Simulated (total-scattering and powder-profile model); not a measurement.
# BaAl₂Si₂: one structure, two pair distribution functions

BaAl₂Si₂ (space group Pnma, No. 62); a = 10.070 Å, b = 4.234 Å and c = 10.866 Å. Both functions were computed from this structure, cut at Q = 22 Å⁻¹.

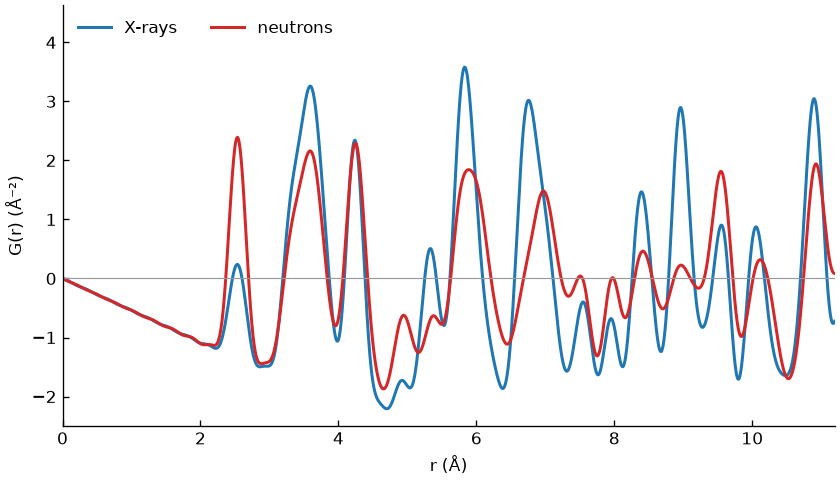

Every pair of atoms contributes at the same distance to both curves, but not with the same weight, since it counts by the product of what both atoms scatter. Ba–Ba pairs, nearest at 4.23 Å, have a weight of 6.48 with X-rays and 1.56 with neutrons (1 would be a pair of average scatterers). X-rays weigh atoms by their electrons (Ba 56, Si 14 and Al 13), neutrons by nuclear scattering lengths (Ba 5.1 fm, Si 4.1 fm and Al 3.4 fm).
